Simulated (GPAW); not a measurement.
Two runs on Na2S (Fm-3m).

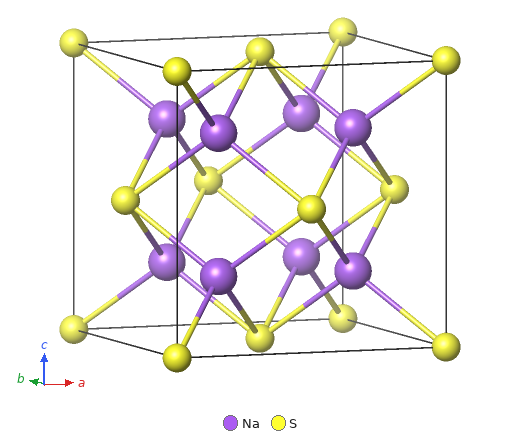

The structure (sodium purple, sulfur yellow). Some periodic images of atoms are drawn too.

The database entry behind the starting cell differs from later determinations by our own check (about 0.15 % long), so it need not match the best structure at ambient conditions.

It takes space group Fm-3m (No. 225, cubic). The conventional cell has a = 6.547 Å, b = 6.547 Å, c = 6.547 Å, α = 90.00°, β = 90.00°, γ = 90.00°. Na has 4 S at 2.83 Å nearest. Nearest to S lie 8 Na at 2.83 Å. Farther neighbours and most contacts between anions are not listed.

```
Na S
1.0
     0.00000    3.27350    3.27350
     3.27350    0.00000    3.27350
     3.27350    3.27350    0.00000
Na S
2 1
Direct
  0.25000 0.25000 0.25000
  0.75000 0.75000 0.75000
  0.00000 0.00000 0.00000
```

The cell and positions come from the Crystallography Open Database and are kept as given unless a step says otherwise.

The first (GPAW, G0W0 on PBE, PAW, 4×4×4 mesh, 113 bands, screening to 80 eV, Godby-Needs plasmon pole) moved the gap on the mesh from 2.49 eV to 4.02 eV.

**Question.** What gap does the second give (GPAW, G0W0 on PBE, PAW, 4×4×4 mesh, 113 bands, screening to 80 eV, full frequency, Hilbert transform)?

4.03 eV, that is +0.01 eV from the first. These two treatments agree here; that need not hold for other pole counts or grids.

These stock PAW sets were not made for GW.

In the G0W0 run levels were corrected at 1 k point alone, so a gap called «on the mesh» is the least over those, and an edge elsewhere would be missed.

Measured cost of this study's runs, whether or not they are used above (GPAW, PBE, Na2S, 3 atoms, k-mesh 4×4×4, cutoff 450 eV), all on 4 MPI ranks of Arm Neoverse V2, shared host:

| run | bands | screening cutoff | frequencies | wall time |
| --- | --- | --- | --- | --- |
| states at fixed density | 123 | – | – | 9.3 s |
| G0W0 | 113 | 80 eV | plasmon pole | 19 s |
| G0W0 | 113 | 80 eV | full frequency | 33 s |

Each time is that of one step. Some steps read the files of earlier runs, which need not all be listed here.

[Paths, hosts, dates, memory and timing lines, banners, echoed tables and standing remarks are left out of the program output.]

[Logs are printed without paths, hosts, clocks, repeated set-up lines and the standing remarks that a program may print on its own settings, such as how far it seeks lower states.]

[Runs of the session that timed out or met a known fault of the program may be left out.]

[Hosts, paths, dates, database ids (printed as entryN), source tags and the programs' standing remarks are cut or masked in the printed files.]
